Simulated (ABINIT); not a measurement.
Ca2H6Os (Fm-3m), treated twice.

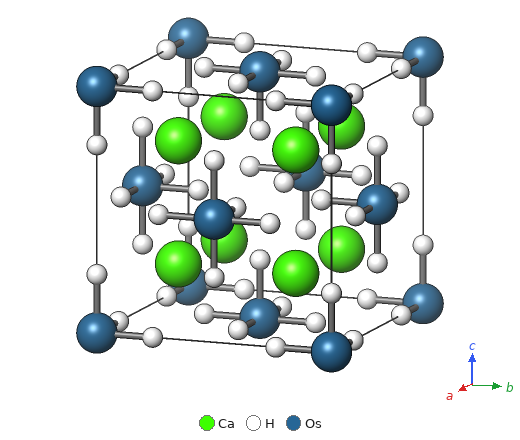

The structure (calcium green, hydrogen white, osmium blue). Some periodic images of atoms are drawn too.

It takes space group Fm-3m (No. 225, cubic). Conventional cell: a = 7.230 Å, b = 7.230 Å, c = 7.230 Å, α = 90.00°, β = 90.00°, γ = 90.00°. Ca has 12 H at 2.56 Å nearest. H has 1 Os at 1.71 Å and 4 H at 2.42 Å and 4 Ca at 2.56 Å nearest. Nearest to Os lie 6 H at 1.71 Å. Farther neighbours are not listed.

```
Ca H Os
1.0
     0.00000    3.61482    3.61482
     3.61482    0.00000    3.61482
     3.61482    3.61482    0.00000
Ca H Os
2 6 1
Direct
  0.25000 0.25000 0.25000
  0.75000 0.75000 0.75000
  0.76282 0.23718 0.23718
  0.23718 0.76282 0.76282
  0.23718 0.76282 0.23718
  0.76282 0.23718 0.76282
  0.23718 0.23718 0.76282
  0.76282 0.76282 0.23718
  0.00000 0.00000 0.00000
```

The cell and positions are those that the Materials Project relaxed with its own functionals (PBE, PBE+U or r2SCAN), kept fixed. Spin-orbit coupling is left out unless a run names it.

The first (ABINIT, G0W0 on PBEsol, norm-conserving files, 2×2×2 mesh, 59 bands, screening to 87.1 eV, Godby-Needs plasmon pole) moved the gap on the mesh from 2.60 eV to 3.82 eV.

What gap does the second give (ABINIT, QSGW on PBEsol, norm-conserving files, 2×2×2 mesh, 59 bands, screening to 87.1 eV, Godby-Needs plasmon pole, carried to self-consistency)?

4.43 eV, that is +0.61 eV from the first. Updating levels and orbitals weakens the screening, and without vertex terms the gap overshoots.

The 2×2×2 mesh is coarse for this cell, which bears on the long-range parts of exchange and screening.

In the updated screening the q = 0 part is built from Kohn-Sham bands under a rigid shift, the other q from the quasiparticle levels.

Wall times in the study that this comes from, which may hold more runs than are used here (ABINIT, PBEsol, Ca2H6Os, 9 atoms, cutoff 33 Ha), on shared hosts:

| run | k-mesh | bands | screening cutoff | frequencies | hardware | runs | wall time |
| --- | --- | --- | --- | --- | --- | --- | --- |
| SCF | 6×6×6 | – | – | – | 4 MPI ranks of Intel Xeon Platinum 8259CL at 2.50GHz (Skylake/Cascade Lake) | 1 | 51 s |
| states at fixed density | 2×2×2 | 63 | – | – | 3 MPI ranks of Intel Xeon Platinum 8259CL at 2.50GHz (Skylake/Cascade Lake) | 1 | 18 s |
| screening | 2×2×2 | 59 | 3.2 Ha | plasmon pole | 4 MPI ranks of Intel Xeon Platinum 8259CL at 2.50GHz (Skylake/Cascade Lake) | 1 | 11 s |
| G0W0 self-energy | 2×2×2 | 59 | 3.2 Ha | plasmon pole | 4 MPI ranks of Intel Xeon Platinum 8259CL at 2.50GHz (Skylake/Cascade Lake) | 1 | 6.5 s |
| QSGW self-energy, one cycle | 2×2×2 | 59 | 3.2 Ha | plasmon pole | 4 MPI ranks of Intel Xeon Platinum 8259CL at 2.50GHz (Skylake/Cascade Lake) | 5 | 20 to 21 s each |
| screening, one cycle | 2×2×2 | 59 | 3.2 Ha | plasmon pole | 4 MPI ranks of Intel Xeon Platinum 8259CL at 2.50GHz (Skylake/Cascade Lake) | 8 | 5.8 to 8.6 s each |

Each time is that of one step. Some steps read the files of earlier runs, which need not all be listed here.

[Paths, hosts, dates, memory and timing lines, banners, echoed tables and standing remarks are left out of the program output.]

[Logs are printed without paths, hosts, clocks, repeated set-up lines and the standing remarks that a program may print on its own settings, such as how far it seeks lower states.]

[Runs of the session that timed out or met a known fault of the program may be left out.]

[Hosts, paths, dates, database ids (printed as entryN), source tags and the programs' standing remarks are cut or masked in the printed files.]

[G0W0 gaps are taken among the corrected bands and points alone; a level outside them can change the order at an edge.]

[Where the unnamed code stands beside ABINIT at settings called matched, ABINIT's density can come from a denser mesh and the files from another edition; pairs whose starting gaps differed by over 0.03 eV were left out, so agreement reads better than it is.]
